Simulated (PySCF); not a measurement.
## Excited-state calculation of CH2AlNO

The run: excited-state calculation of CH2AlNO, SMILES O=C=[N][AlH2]. Method and program: TDA (PBE)/aug-cc-pVDZ, RKS (PySCF 2.14.0).

The geometry comes from this level: PBE0-D4/def2-TZVP.

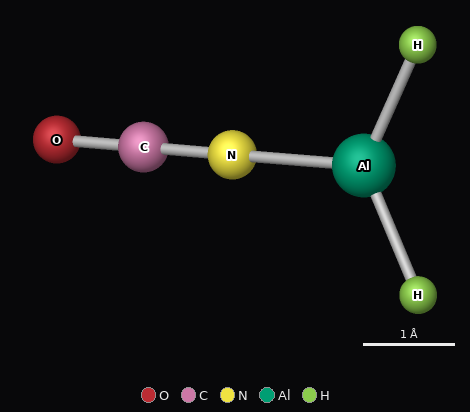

*The structure (ball-and-stick view, seen at a tilt). Sticks mark near contacts.*

Bond lengths as drawn: Al–H 1.58 Å, Al–N 1.77 Å, C–N 1.20 Å and C–O 1.17 Å.

Input file (run.py)
```python
from pyscf import gto, dft, tdscf

mol = gto.Mole()
mol.atom = '''
O      3.216881    -4.056675     1.826042
C      1.926954    -2.433400     1.081868
N      0.603956    -0.768930     0.318041
Al    -1.353233     1.702265    -0.798409
H     -2.388236     1.484947    -3.580653
H     -1.926954     3.950472     1.065995
'''
mol.verbose = 4
mol.unit = 'bohr'
mol.basis = 'aug-cc-pvdz'
mol.max_memory = 1860
mol.charge = 0
mol.build()

calc0 = dft.RKS(mol, xc='pbe')
calc0.conv_tol = 1e-10
calc0.grids.level = 4
calc0.kernel()
if not calc0.converged:
    calc0 = calc0.newton().run(calc0.mo_coeff, calc0.mo_occ)

e_final = calc0.e_tot
print('E = %.10f Eh' % e_final)

td = calc0.TDA()
td.nstates = 3
td.kernel()
td.analyze()
roots = td.e * 27.211386
osc = td.oscillator_strength()
print('state   eV      nm      f')
for i, (w, f) in enumerate(zip(roots, osc), 1):
    print('%3d %9.4f %8.1f %9.5f' % (i, w, 1239.842 / w, f))
```

Run on 1 thread of Arm Neoverse V1, 24 GiB of memory available, shared host.

Run as:
```bash
OMP_NUM_THREADS=1 python run.py
```

The program's output
```
PySCF version 2.14.0

[INPUT] num. atoms = 6
[INPUT] num. electrons = 36
[INPUT] charge = 0
[INPUT] spin (= nelec alpha-beta = 2S) = 0
[INPUT] symmetry False subgroup None
[INPUT] Mole.unit = bohr
[INPUT] Symbol           X                Y                Z      unit          X                Y                Z       unit  Magmom
[INPUT]  1 O      1.702300115442  -2.146699962109   0.966299812583 AA    3.216881000000  -4.056675000000   1.826042000000 Bohr   0.0
[INPUT]  2 C      1.019700143291  -1.287699825053   0.572499890824 AA    1.926954000000  -2.433400000000   1.081868000000 Bohr   0.0
[INPUT]  3 N      0.319599751598  -0.406900232793   0.168300049338 AA    0.603956000000  -0.768930000000   0.318041000000 Bohr   0.0
[INPUT]  4 Al    -0.716100064665   0.900799844947  -0.422499847793 AA   -1.353233000000   1.702265000000  -0.798409000000 Bohr   0.0
[INPUT]  5 H     -1.263800065499   0.785800111824  -1.894799967812 AA   -2.388236000000   1.484947000000  -3.580653000000 Bohr   0.0
[INPUT]  6 H     -1.019700143291   2.090499754778   0.564100260955 AA   -1.926954000000   3.950472000000   1.065995000000 Bohr   0.0

nuclear repulsion = 122.180462147216
number of shells = 42
number of NR pGTOs = 177
number of NR cGTOs = 114
basis = aug-cc-pvdz
ecp = {}

******** <class 'pyscf.dft.rks.RKS'> ********
method = RKS
initial guess = minao
damping factor = 0
level_shift factor = 0
DIIS = <class 'pyscf.scf.diis.CDIIS'>
diis_start_cycle = 1
diis_space = 8
diis_damp = 0
SCF conv_tol = 1e-10
SCF conv_tol_grad = None
SCF max_cycles = 50
direct_scf = True
direct_scf_tol = 1e-13
XC library pyscf.dft.libxc version 7.0.0
    S. Lehtola, C. Steigemann, M. J.T. Oliveira, and M. A.L. Marques.,  SoftwareX 7, 1–5 (2018)
XC functionals = pbe
    J. P. Perdew, K. Burke, and M. Ernzerhof.,  Phys. Rev. Lett. 77, 3865 (1996)
    J. P. Perdew, K. Burke, and M. Ernzerhof.,  Phys. Rev. Lett. 78, 1396 (1997)
    J. P. Perdew, K. Burke, and M. Ernzerhof.,  Phys. Rev. Lett. 77, 3865 (1996)
    J. P. Perdew, K. Burke, and M. Ernzerhof.,  Phys. Rev. Lett. 78, 1396 (1997)
radial grids:
    Treutler-Ahlrichs [JCP 102, 346 (1995); DOI:10.1063/1.469408] (M4) radial grids

becke partition: Becke, JCP 88, 2547 (1988); DOI:10.1063/1.454033
pruning grids: <function nwchem_prune>
grids dens level: 4
symmetrized grids: False
atomic radii adjust function: <function treutler_atomic_radii_adjust>
small_rho_cutoff = 0
Set gradient conv threshold to 1e-05
Initial guess from minao.
tot grids = 144856
init E= -411.869825561964
  HOMO = -0.311261793233222  LUMO = -0.101721720976393  gap/eV = 5.70188
cycle= 1 E= -411.323640955789  delta_E= 0.546  |g|= 0.774  |ddm|= 3.43
  HOMO = -0.158777366831002  LUMO = -0.0848083357142224  gap/eV = 2.01280
cycle= 2 E= -410.646157764255  delta_E= 0.677  |g|= 1.94  |ddm|= 1.72
  HOMO = -0.239424750968421  LUMO = -0.0830806122060248  gap/eV = 4.25434
cycle= 3 E= -411.384307201356  delta_E= -0.738  |g|= 0.509  |ddm|= 1.31
  HOMO = -0.256263704171365  LUMO = -0.0924566218609839  gap/eV = 4.45742
cycle= 4 E= -411.440000193594  delta_E= -0.0557  |g|= 0.141  |ddm|= 0.442
  HOMO = -0.259716327722129  LUMO = -0.0957630011669357  gap/eV = 4.46140
cycle= 5 E= -411.444334886516  delta_E= -0.00433  |g|= 0.0208  |ddm|= 0.233
  HOMO = -0.25746509259385  LUMO = -0.0954183892672904  gap/eV = 4.40952
cycle= 6 E= -411.444435205933  delta_E= -0.0001  |g|= 0.00903  |ddm|= 0.0406
  HOMO = -0.257739831820085  LUMO = -0.0949028383750732  gap/eV = 4.43102
cycle= 7 E= -411.444461945987  delta_E= -2.67e-05  |g|= 0.00184  |ddm|= 0.0103
  HOMO = -0.257670947568196  LUMO = -0.0948514747080771  gap/eV = 4.43054
cycle= 8 E= -411.444462998734  delta_E= -1.05e-06  |g|= 0.000346  |ddm|= 0.00447
  HOMO = -0.25772422212076  LUMO = -0.0948989967941167  gap/eV = 4.43070
cycle= 9 E= -411.444463035044  delta_E= -3.63e-08  |g|= 4.44e-05  |ddm|= 0.00104
  HOMO = -0.257720963477944  LUMO = -0.0948946393463914  gap/eV = 4.43073
cycle= 10 E= -411.444463035487  delta_E= -4.43e-10  |g|= 6.02e-06  |ddm|= 8.04e-05
  HOMO = -0.257720643646886  LUMO = -0.0948945789361861  gap/eV = 4.43072
cycle= 11 E= -411.444463035493  delta_E= -5.91e-12  |g|= 1.19e-06  |ddm|= 9.01e-06
  HOMO = -0.257720633158737  LUMO = -0.0948945593458332  gap/eV = 4.43072
```

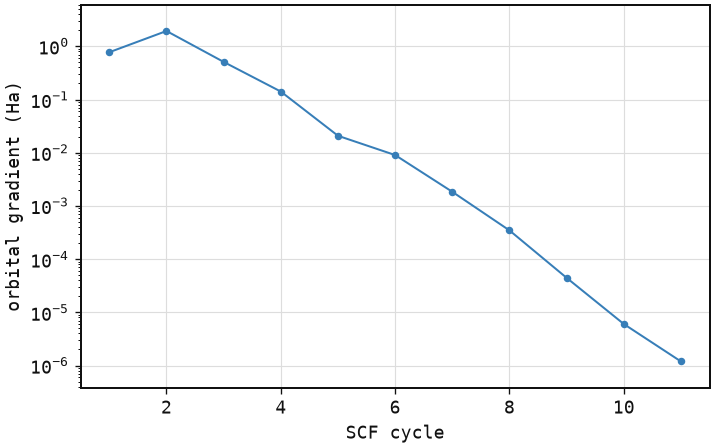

*Convergence of the self-consistent field: orbital gradient against the SCF cycle.*

The residual comes down, with one marked jump up, by a factor of about 2.5, at step 2.

```
Extra cycle  E= -411.44446303549  delta_E= 2.61e-12  |g|= 3.72e-06  |ddm|= 4.11e-06
converged SCF energy = -411.44446303549
E = -411.4444630355 Eh

******** <class 'pyscf.tdscf.rks.TDA'> for <class 'pyscf.dft.rks.RKS'> ********
nstates = 3 singlet
deg_eia_thresh = 1.000e-03
wfnsym = None
conv_tol = 1e-05
eigh lindep = 1e-12
eigh level_shift = 0
eigh max_cycle = 100

Excitation energies (eV)
[4.47774689 5.46527579 5.57697931]

** Singlet excitation energies and oscillator strengths **
      18 -> 19        0.70608
      17 -> 19        0.68309
      18 -> 23       -0.14307
      16 -> 19        0.70547

** Transition electric dipole moments (AU) **
state          X           Y           Z        Dip. S.      Osc.
  1        -0.0003     -0.0001      0.0001      0.0000      0.0000
  2        -0.5648      0.7119     -0.3242      0.9310      0.1247
  3        -0.0006     -0.0004      0.0002      0.0000      0.0000

** Transition velocity dipole moments (imaginary part, AU) **
state          X           Y           Z        Dip. S.      Osc.
  1        -0.0000     -0.0000      0.0000      0.0000      0.0000
  2        -0.0534      0.0673     -0.0307      0.0083      0.0276
  3        -0.0001     -0.0001      0.0000      0.0000      0.0000

** Transition magnetic dipole moments (imaginary part, AU) **
state          X           Y           Z
  1        -0.4826      0.6080     -0.2772
  2        -0.0008     -0.0004      0.0003
  3         0.4977     -0.6296      0.2822
state   eV      nm      f
  1    4.4777    276.9   0.00000
  2    5.4653    226.9   0.12466
  3    5.5770    222.3   0.00000
```

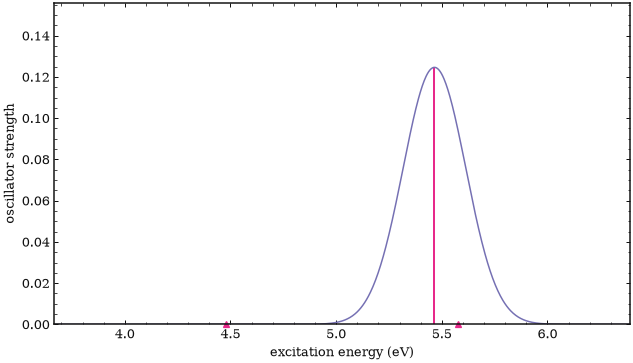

*Computed excitations as sticks (degenerate states added up, dark ones marked on the axis), with a Gaussian envelope of 0.35 eV full width at half maximum, scaled to the tallest.*

Of the 3 states the lowest lies at 4.48 eV (f = 0.000); the strongest line is at 5.47 eV, or 227 nm (f = 0.125).

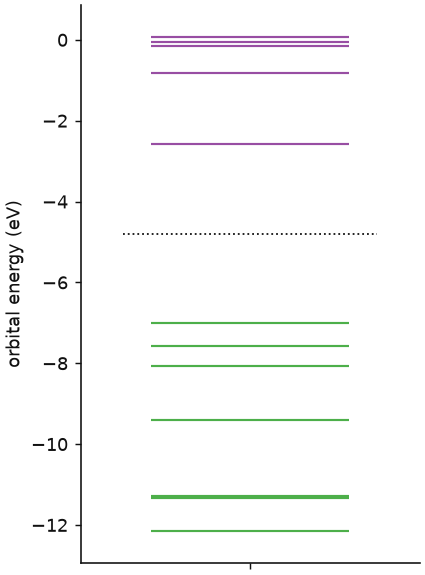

*Orbital energies near the frontier; the dotted line parts filled from empty levels, and levels within 0.02 eV of each other stand side by side.*

Highest filled −7.01 eV, lowest empty −2.58 eV, 4.43 eV apart.

Results in brief

- outcome: converged
- total energy: −411.444463 hartree
- basis functions: 114
- HOMO: −7.01 eV
- LUMO: −2.58 eV
- dipole moment: 2.00 D
- lowest excitation: 4.48 eV
- wall time: 95 s
- peak memory: 0.76 GiB
